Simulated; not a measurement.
Co$_{3}$NiGe$_{4}$: geometry relaxation (part 1 of 2)

- system: Co$_{3}$NiGe$_{4}$ (8 atoms in the cell)
- method: DFT PBE, scalar-relativistic, plane waves, PAW, no spin polarisation

The structure was made by a generator, so it may or may not be a known phase. Figures and captions count atoms from 1; the log counts them from 0 in places.

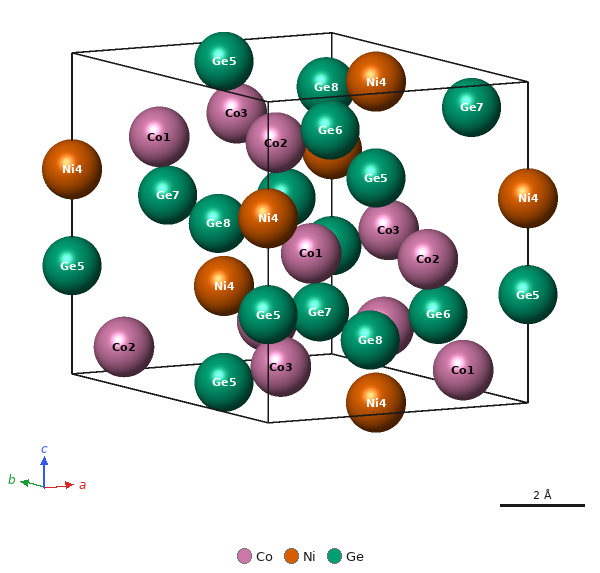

Figure 1. The input geometry (spheres-only view of the cell 3 times as large as that of the calculation, set on its symmetry axes, seen at an oblique angle; atoms are numbered from 1 in the order of the input). An atom can appear more than once, as a periodic image.

### Input
```yaml
crystal:
  lattice:
    - [3.2552651699, 1.8794282221, 2.6655064854]
    - [-3.2552651699, 1.8794282221, 2.6655064854]
    - [0.0, -3.7588564442, 2.6655064854]
  atoms:
    - { symbol: Co, position: [0.8601797347, 0.3660705094, 0.135030514] }
    - { symbol: Co, position: [0.135030514, 0.8601797347, 0.3660705094] }
    - { symbol: Co, position: [0.3660705094, 0.135030514, 0.8601797347] }
    - { symbol: Ni, position: [0.6372625982, 0.6372625982, 0.6372625982] }
    - { symbol: Ge, position: [0.3371375425, 0.3371375425, 0.3371375425] }
    - { symbol: Ge, position: [0.1610403411, 0.6601298874, 0.8431488728] }
    - { symbol: Ge, position: [0.8431488728, 0.1610403411, 0.6601298874] }
    - { symbol: Ge, position: [0.6601298874, 0.8431488728, 0.1610403411] }
basis:
  ecutwfc: 420
kpoints:
  mp_grid: { grid: [12, 12, 12] }
hamiltonian:
  xc: pbe
scf:
  occupations: { method: gaussian, width: 0.1 }
output:
  forces: true
  stress: true
  eigenvalues: true
relax:
  adjacent_minimum: "off"
  f_tol: 0.01
  max_steps: 30
  cell: { stress_tol: 0.1, fix: [volume] }
```

Run on 4 threads of Intel Xeon @ 2.50GHz (Skylake/Cascade Lake), 32 GiB of memory available, shared host.

Command:
```bash
dft run input.yaml --threads 4 --pin off --max-ram 8192MiB --backend cpu --events-out ev --progress --plain --runs-dir out
```

### Output
```
Engine: dft, x86_64-unknown-linux-gnu
Pseudopotentials: kind: paw
Pseudopotential: Co, paw, valence charge 17, recommended cutoff 420 eV (normal), Co.paw
Pseudopotential: Ni, paw, valence charge 18, recommended cutoff 420 eV (normal), Ni.paw
Pseudopotential: Ge, paw, valence charge 14, recommended cutoff 420 eV (normal), Ge.paw
Functional definition: PBE
  parameter kappa = 0.804
  parameter beta = 0.06672455060314922
  exchange = pbe_x(kappa = kappa, mu = beta*pi^2/3)
  correlation = pbe_c(beta = beta)
Crystal: 8 atoms, lattice volume = 97.846 Å³
Basis set: ecut = 420 eV, 1935 PW (Γ), exchange–correlation on 64×64×64 points (8 copies of the dense FFT grid, shifted against one another)
Bands: 75, of which v1, the nominal top of the filled ones, is band 63 counted from 1 (62 counted from 0)
Symmetry: 3 space group operations
Space group: R3 (ITA 146), of the structure as read, at distance tolerance 4.6e-5 Å
k-points: 294 of 1728 (time reversal used)
Non-local potential: Co, projectors of the file, l = 0: 3, l = 1: 2, l = 2: 3, l = 3: 1
Non-local potential: Ni, projectors of the file, l = 0: 3, l = 1: 2, l = 2: 3, l = 3: 1
Non-local potential: Ge, projectors of the file, l = 0: 2, l = 1: 2, l = 2: 3, l = 3: 1
PAW form: soft (Blöchl's): semilocal exchange-correlation on the pseudo side does not see the compensation charge
PAW one-centre angular grid: Co, 590 points (default); XC on 64 Gauss nodes
PAW one-centre angular grid: Ni, 590 points (default); XC on 64 Gauss nodes
PAW one-centre angular grid: Ge, 590 points (default); XC on 64 Gauss nodes
Initial density: superposition of atomic densities (neutral atoms: chi_scale 0, normalization atom), corrected by the library's trained network
Initial wavefunctions: pseudopotential atomic-orbital guess
Functional: x = pbe(κ = 0.804, μ = 0.2195149727645171), c = pbe(β = 0.06672455060314922)
SCF iter   1: F=—  HF=-38399.582847 eV  |F-HF|=—  |Δ(HF+E_count)|=         —  Δρ=5.50e-3  dr2=1.30e-2  ethr=1.77e-3  ⟨swp⟩=5.4  Hψ=69861  notcnv=0  defer=463
preconditioner: auto → Kerker (q_TF=auto, 2.842 Å⁻¹)  [metal: Δε(μ)=0.003 eV  Ē_g=16.584 eV  σ=0.100 eV  W_gap=0.01  n_scr=32 (ndim 8)  ℏωp=36.2 eV  f_vac=0.000  D(μ)=3.75/eV (n_scr^D=26)]
SCF iter   2: F=—  HF=-38399.582591 eV  |F-HF|=—  |Δ(HF+E_count)|=   2.55e-4  Δρ=2.49e-3  dr2=3.29e-3  ethr=1.04e-5  ⟨swp⟩=2.0  Hψ=42807  notcnv=0  defer=463
SCF iter   3: F=—  HF=-38399.582744 eV  |F-HF|=—  |Δ(HF+E_count)|=   1.52e-4  Δρ=6.81e-4  dr2=5.01e-4  ethr=2.63e-6  ⟨swp⟩=1.0  Hψ=21075  notcnv=0  defer=463
SCF iter   4: F=—  HF=-38399.582728 eV  |F-HF|=—  |Δ(HF+E_count)|=   1.59e-5  Δρ=1.74e-4  dr2=5.17e-5  ethr=4.01e-7  ⟨swp⟩=2.2  Hψ=36101  notcnv=0  defer=463
SCF iter   5: F=—  HF=-38399.582924 eV  |F-HF|=—  |Δ(HF+E_count)|=   1.97e-4  Δρ=7.99e-5  dr2=6.54e-6  ethr=4.14e-8  ⟨swp⟩=2.2  Hψ=31282  notcnv=0  defer=463
SCF iter   6: F=—  HF=-38399.582923 eV  |F-HF|=—  |Δ(HF+E_count)|=   1.68e-6  Δρ=2.94e-5  dr2=1.02e-6  ethr=5.23e-9  ⟨swp⟩=2.0  Hψ=32566  notcnv=0  defer=463
SCF iter   7: F=—  HF=-38399.582922 eV  |F-HF|=—  |Δ(HF+E_count)|=   3.10e-7  Δρ=1.57e-5  dr2=2.36e-7  ethr=8.17e-10  ⟨swp⟩=2.0  Hψ=33714  notcnv=0  defer=463
SCF iter   8: F=-38399.582922 eV  HF=-38399.582922 eV  |F-HF|=2.31e-8  |Δ(HF+E_count)|=   1.09e-8  Δρ=5.53e-6  dr2=2.85e-8  ethr=8.00e-11  ⟨swp⟩=8.7  Hψ=91565  notcnv=0
SCF 1 converged in 8 iterations: F = -38399.582922 eV  dr2 = 2.85e-8
  greatest PAW one-centre occupation: 1.001 electrons in one spin orbital (limit 2), on the Ni atom at site 3 (counted from 0), in its partial waves of l = 1
relax step   1: F+E_penalty+E_count = -38399.58292240 eV  Δ(F+E_penalty+E_count) = +0.000e0 eV  max|allowed force component| = 1.062e-1 eV/Å  Δτ_max = 0.0000 Å  P = +5.485 GPa  Ω = 97.846 Å³  fix = [volume]  reactions: volume +5.485 GPa  (8 SCF iters, dr2 threshold 1.00e-7 eV, accepted)
Initial density: handed on by an earlier stage of this run
Initial wavefunctions: those handed on with the density
iter 1 solved again at ethr=3.91e-7 eV; its pass at ethr=3.10e-3 eV (dr2=4.88e-4 eV) is discarded
SCF iter   1: F=—  HF=-38399.584923 eV  |F-HF|=—  |Δ(HF+E_count)|=         —  Δρ=6.57e-4  dr2=4.51e-4  ethr=3.91e-7  ⟨swp⟩=2.0  Hψ=74851  notcnv=0
preconditioner: auto → Kerker (q_TF=auto, 2.842 Å⁻¹)  [metal: Δε(μ)=0.008 eV  Ē_g=16.592 eV  σ=0.100 eV  W_gap=0.04  n_scr=32 (ndim 8)  ℏωp=36.2 eV  f_vac=0.000  D(μ)=3.78/eV (n_scr^D=26)]
SCF iter   2: F=—  HF=-38399.585039 eV  |F-HF|=—  |Δ(HF+E_count)|=   1.17e-4  Δρ=4.02e-4  dr2=1.98e-4  ethr=3.61e-7  ⟨swp⟩=1.0  Hψ=22050  notcnv=0
SCF iter   3: F=—  HF=-38399.584963 eV  |F-HF|=—  |Δ(HF+E_count)|=   7.59e-5  Δρ=5.85e-5  dr2=2.65e-6  ethr=1.59e-7  ⟨swp⟩=2.0  Hψ=29854  notcnv=0
iter 4 did not close the SCF: its close was put off for the readings that it lacked (scf_convergence_deferred on its scf_iter line)
SCF iter   4: F=-38399.584963 eV  HF=-38399.584963 eV  |F-HF|=6.91e-7  |Δ(HF+E_count)|=   7.62e-8  Δρ=2.82e-5  dr2=6.12e-7  ethr=2.12e-9  ⟨swp⟩=2.0  Hψ=35722  notcnv=0
iter 5 did not close the SCF: its close was put off for the readings that it lacked (scf_convergence_deferred on its scf_iter line)
SCF iter   5: F=-38399.584963 eV  HF=-38399.584963 eV  |F-HF|=7.61e-8  |Δ(HF+E_count)|=   1.56e-7  Δρ=8.12e-6  dr2=7.61e-8  ethr=4.89e-10  ⟨swp⟩=2.6  Hψ=40813  notcnv=0
SCF iter   6: F=-38399.584963 eV  HF=-38399.584963 eV  |F-HF|=9.28e-9  |Δ(HF+E_count)|=   2.32e-8  Δρ=3.58e-6  dr2=1.06e-8  ethr=6.09e-11  ⟨swp⟩=2.0  Hψ=72243  notcnv=0
SCF 2 converged in 6 iterations: F = -38399.584963 eV  dr2 = 1.06e-8
relax step   2: F+E_penalty+E_count = -38399.58496316 eV  Δ(F+E_penalty+E_count) = -2.041e-3 eV  max|allowed force component| = 8.352e-2 eV/Å  Δτ_max = 0.0047 Å  P = +5.360 GPa  Ω = 97.846 Å³  energy of the carried Pulay correction = -9.004e-18 eV  fix = [volume]  reactions: volume +5.360 GPa  (6 SCF iters, dr2 threshold 7.05e-7 eV, accepted)
iter 1 solved again at ethr=6.91e-6 eV; its pass at ethr=3.10e-3 eV (dr2=8.64e-3 eV) is discarded
SCF iter   1: F=—  HF=-38399.591310 eV  |F-HF|=—  |Δ(HF+E_count)|=         —  Δρ=2.75e-3  dr2=8.00e-3  ethr=6.91e-6  ⟨swp⟩=2.0  Hψ=78257  notcnv=0
preconditioner: auto → Kerker (q_TF=auto, 2.842 Å⁻¹)  [metal: Δε(μ)=0.002 eV  Ē_g=16.584 eV  σ=0.100 eV  W_gap=0.01  n_scr=32 (ndim 8)  ℏωp=36.2 eV  f_vac=0.000  D(μ)=3.83/eV (n_scr^D=26)]
SCF iter   2: F=—  HF=-38399.589497 eV  |F-HF|=—  |Δ(HF+E_count)|=   1.81e-3  Δρ=1.68e-3  dr2=3.46e-3  ethr=6.40e-6  ⟨swp⟩=1.0  Hψ=22050  notcnv=0
SCF iter   3: F=—  HF=-38399.588148 eV  |F-HF|=—  |Δ(HF+E_count)|=   1.35e-3  Δρ=2.49e-4  dr2=4.61e-5  ethr=2.77e-6  ⟨swp⟩=2.0  Hψ=29855  notcnv=0
SCF iter   4: F=—  HF=-38399.588415 eV  |F-HF|=—  |Δ(HF+E_count)|=   2.67e-4  Δρ=1.26e-4  dr2=1.07e-5  ethr=3.69e-8  ⟨swp⟩=2.5  Hψ=38381  notcnv=0
SCF iter   5: F=—  HF=-38399.588412 eV  |F-HF|=—  |Δ(HF+E_count)|=   2.18e-6  Δρ=3.22e-5  dr2=9.35e-7  ethr=8.59e-9  ⟨swp⟩=2.0  Hψ=33571  notcnv=0
SCF iter   6: F=-38399.588412 eV  HF=-38399.588412 eV  |F-HF|=1.98e-7  |Δ(HF+E_count)|=   2.82e-7  Δρ=1.55e-5  dr2=1.93e-7  ethr=3.49e-10  ⟨swp⟩=5.1  Hψ=92286  notcnv=0
SCF 3 converged in 6 iterations: F = -38399.588412 eV  dr2 = 1.93e-7
relax step   3: F+E_penalty+E_count = -38399.58841188 eV  Δ(F+E_penalty+E_count) = -3.449e-3 eV  max|allowed force component| = 1.406e-2 eV/Å  Δτ_max = 0.0194 Å  P = +4.921 GPa  Ω = 97.846 Å³  energy of the carried Pulay correction = +4.682e-16 eV  fix = [volume]  reactions: volume +4.921 GPa  (6 SCF iters, dr2 threshold 4.36e-7 eV, accepted)
iter 1 solved again at ethr=5.99e-8 eV; its pass at ethr=3.10e-3 eV (dr2=7.49e-5 eV) is discarded
SCF iter   1: F=—  HF=-38399.588165 eV  |F-HF|=—  |Δ(HF+E_count)|=         —  Δρ=2.67e-4  dr2=7.03e-5  ethr=5.99e-8  ⟨swp⟩=2.0  Hψ=84635  notcnv=0
preconditioner: auto → Kerker (q_TF=auto, 2.842 Å⁻¹)  [metal: Δε(μ)=0.005 eV  Ē_g=16.587 eV  σ=0.100 eV  W_gap=0.03  n_scr=32 (ndim 8)  ℏωp=36.2 eV  f_vac=0.000  D(μ)=3.83/eV (n_scr^D=26)]
SCF iter   2: F=—  HF=-38399.588413 eV  |F-HF|=—  |Δ(HF+E_count)|=   2.48e-4  Δρ=1.55e-4  dr2=3.17e-5  ethr=5.62e-8  ⟨swp⟩=1.0  Hψ=22050  notcnv=0
SCF iter   3: F=—  HF=-38399.588406 eV  |F-HF|=—  |Δ(HF+E_count)|=   7.10e-6  Δρ=2.66e-5  dr2=1.35e-6  ethr=2.53e-8  ⟨swp⟩=2.0  Hψ=29015  notcnv=0
SCF iter   4: F=—  HF=-38399.588410 eV  |F-HF|=—  |Δ(HF+E_count)|=   4.37e-6  Δρ=1.24e-5  dr2=1.79e-7  ethr=1.08e-9  ⟨swp⟩=2.0  Hψ=35675  notcnv=0
SCF iter   5: F=—  HF=-38399.588410 eV  |F-HF|=—  |Δ(HF+E_count)|=   6.03e-8  Δρ=4.96e-6  dr2=3.18e-8  ethr=1.43e-10  ⟨swp⟩=2.0  Hψ=30599  notcnv=0
SCF iter   6: F=-38399.588410 eV  HF=-38399.588410 eV  |F-HF|=2.39e-9  |Δ(HF+E_count)|=   8.53e-9  Δρ=1.89e-6  dr2=4.35e-9  ethr=9.88e-12  ⟨swp⟩=4.1  Hψ=73486  notcnv=0
SCF 4 converged in 6 iterations: F = -38399.588410 eV  dr2 = 4.35e-9
relax step   4: F+E_penalty+E_count = -38399.58841004 eV  Δ(F+E_penalty+E_count) = +1.844e-6 eV  max|allowed force component| = 1.855e-2 eV/Å  Δτ_max = 0.0025 Å  P = +4.916 GPa  Ω = 97.846 Å³  energy of the carried Pulay correction = +9.004e-17 eV  fix = [volume]  (6 SCF iters, dr2 threshold 1.24e-8 eV, rejected (line search))
iter 1 solved again at ethr=9.43e-9 eV; its pass at ethr=3.10e-3 eV (dr2=1.18e-5 eV) is discarded
SCF iter   1: F=—  HF=-38399.588194 eV  |F-HF|=—  |Δ(HF+E_count)|=         —  Δρ=1.32e-4  dr2=1.13e-5  ethr=9.43e-9  ⟨swp⟩=2.0  Hψ=73158  notcnv=0
preconditioner: auto → Kerker (q_TF=auto, 2.842 Å⁻¹)  [metal: Δε(μ)=0.005 eV  Ē_g=16.587 eV  σ=0.100 eV  W_gap=0.03  n_scr=32 (ndim 8)  ℏωp=36.2 eV  f_vac=0.000  D(μ)=3.82/eV (n_scr^D=26)]
SCF iter   2: F=—  HF=-38399.588455 eV  |F-HF|=—  |Δ(HF+E_count)|=   2.61e-4  Δρ=7.44e-5  dr2=4.92e-6  ethr=9.08e-9  ⟨swp⟩=1.0  Hψ=22050  notcnv=0
SCF iter   3: F=—  HF=-38399.588456 eV  |F-HF|=—  |Δ(HF+E_count)|=   8.70e-7  Δρ=1.20e-5  dr2=2.31e-7  ethr=3.93e-9  ⟨swp⟩=2.0  Hψ=28669  notcnv=0
SCF iter   4: F=—  HF=-38399.588456 eV  |F-HF|=—  |Δ(HF+E_count)|=   4.13e-8  Δρ=4.37e-6  dr2=1.85e-8  ethr=1.84e-10  ⟨swp⟩=2.2  Hψ=30811  notcnv=0
SCF iter   5: F=—  HF=-38399.588456 eV  |F-HF|=—  |Δ(HF+E_count)|=   3.57e-9  Δρ=1.70e-6  dr2=3.69e-9  ethr=1.48e-11  ⟨swp⟩=2.1  Hψ=33719  notcnv=0
SCF iter   6: F=—  HF=-38399.588456 eV  |F-HF|=—  |Δ(HF+E_count)|=   1.72e-9  Δρ=7.51e-7  dr2=8.14e-10  ethr=2.95e-12  ⟨swp⟩=2.0  Hψ=30450  notcnv=0
SCF iter   7: F=-38399.588456 eV  HF=-38399.588456 eV  |F-HF|=5.82e-11  |Δ(HF+E_count)|=  1.75e-10  Δρ=2.54e-7  dr2=8.36e-11  ethr=1.00e-12  ⟨swp⟩=4.0  Hψ=78247  notcnv=0
SCF 5 converged in 7 iterations: F = -38399.588456 eV  dr2 = 8.36e-11
relax step   5: F+E_penalty+E_count = -38399.58845565 eV  Δ(F+E_penalty+E_count) = -4.377e-5 eV  max|allowed force component| = 5.874e-4 eV/Å  Δτ_max = 0.0011 Å  P = +4.923 GPa  Ω = 97.846 Å³  energy of the carried Pulay correction = +1.261e-16 eV  fix = [volume]  reactions: volume +4.923 GPa  (7 SCF iters, accepted)
Initial wavefunctions: pseudopotential atomic-orbital guess (no wavefunctions were taken with the density)
iter 1 solved again at ethr=1.51e-7 eV; its pass at ethr=3.10e-3 eV (dr2=1.88e-4 eV) is discarded
SCF iter   1: F=—  HF=-38399.588080 eV  |F-HF|=—  |Δ(HF+E_count)|=         —  Δρ=2.21e-4  dr2=9.83e-7  ethr=1.51e-7  ⟨swp⟩=3.1  Hψ=133481  notcnv=0
preconditioner: auto → Kerker (q_TF=auto, 2.842 Å⁻¹)  [metal: Δε(μ)=0.001 eV  Ē_g=16.587 eV  σ=0.100 eV  W_gap=0.01  n_scr=32 (ndim 8)  ℏωp=36.2 eV  f_vac=0.000  D(μ)=3.82/eV (n_scr^D=26)]
SCF iter   2: F=—  HF=-38399.588425 eV  |F-HF|=—  |Δ(HF+E_count)|=   3.45e-4  Δρ=1.13e-4  dr2=2.55e-7  ethr=7.87e-10  ⟨swp⟩=2.0  Hψ=38910  notcnv=0
SCF iter   3: F=—  HF=-38399.588454 eV  |F-HF|=—  |Δ(HF+E_count)|=   2.91e-5  Δρ=2.20e-6  dr2=2.21e-9  ethr=2.04e-10  ⟨swp⟩=1.0  Hψ=22050  notcnv=0
iter 4 did not close the SCF: its close was put off for the readings that it lacked (scf_convergence_deferred on its scf_iter line)
SCF iter   4: F=-38399.588454 eV  HF=-38399.588454 eV  |F-HF|=8.73e-11  |Δ(HF+E_count)|=  5.82e-10  Δρ=5.01e-7  dr2=1.04e-10  ethr=1.77e-12  ⟨swp⟩=2.0  Hψ=36473  notcnv=0
iter 5 did not close the SCF: its close was put off for the readings that it lacked (scf_convergence_deferred on its scf_iter line)
SCF iter   5: F=-38399.588454 eV  HF=-38399.588454 eV  |F-HF|=1.46e-11  |Δ(HF+E_count)|=    0.00e0  Δρ=1.92e-7  dr2=1.54e-11  ethr=1.00e-12  ⟨swp⟩=1.0  Hψ=22050  notcnv=0
iter 6 did not close the SCF: its close was put off for the readings that it lacked (scf_convergence_deferred on its scf_iter line)
SCF iter   6: F=-38399.588454 eV  HF=-38399.588454 eV  |F-HF|=1.46e-11  |Δ(HF+E_count)|=  7.28e-12  Δρ=4.24e-8  dr2=1.67e-12  ethr=1.00e-12  ⟨swp⟩=1.0  Hψ=22050  notcnv=0
iter 7 did not close the SCF: its close was put off for the readings that it lacked (scf_convergence_deferred on its scf_iter line)
SCF iter   7: F=-38399.588454 eV  HF=-38399.588454 eV  |F-HF|=1.46e-11  |Δ(HF+E_count)|=    0.00e0  Δρ=1.70e-8  dr2=1.96e-13  ethr=1.00e-12  ⟨swp⟩=1.0  Hψ=22050  notcnv=0
SCF iter   8: F=-38399.588454 eV  HF=-38399.588454 eV  |F-HF|=7.28e-12  |Δ(HF+E_count)|=    0.00e0  Δρ=6.89e-9  dr2=5.10e-14  ethr=1.00e-12  ⟨swp⟩=1.9  Hψ=45588  notcnv=0
SCF 6 converged in 8 iterations: F = -38399.588454 eV  dr2 = 5.10e-14
relax step   6: F+E_penalty+E_count = -38399.58845379 eV  Δ(F+E_penalty+E_count) = +1.857e-6 eV  max|allowed force component| = 5.886e-4 eV/Å  Δτ_max = 0.0000 Å  P = +4.922 GPa  Ω = 97.846 Å³  fix = [volume]  reactions: volume +4.922 GPa  stress off target by 2.31e-3 GPa on what of the cell is left free  SCF on the basis re-selected at this cell (its energy is not comparable with the rows above)  (8 SCF iters)
```

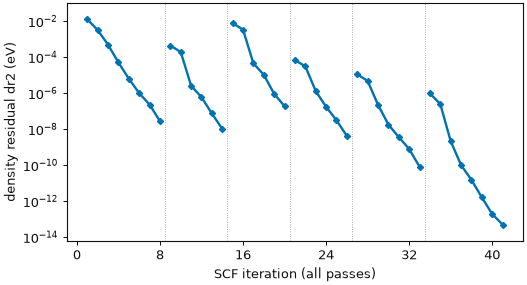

Figure 2. Convergence of the self-consistent field: density residual dr2 against the SCF iteration. The dotted lines part the SCF passes of the relaxation: geometry steps, rejected trials and re-solves on a re-selected basis. The 6 passes take 6 to 8 iterations each, 41 in all.

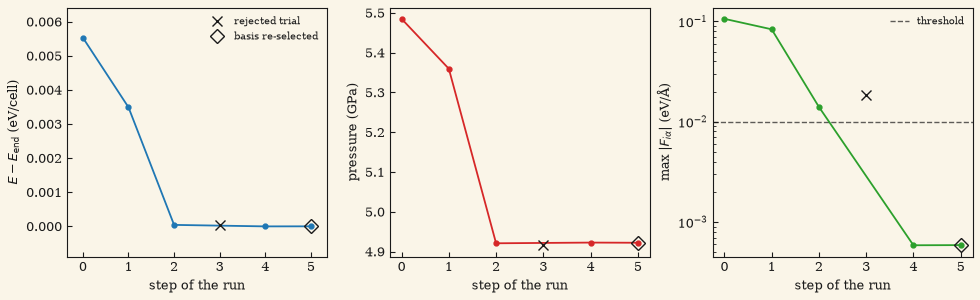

Figure 3. Progress of the relaxation, step by step (the first geometry is step 0 here and step 1 in the log).
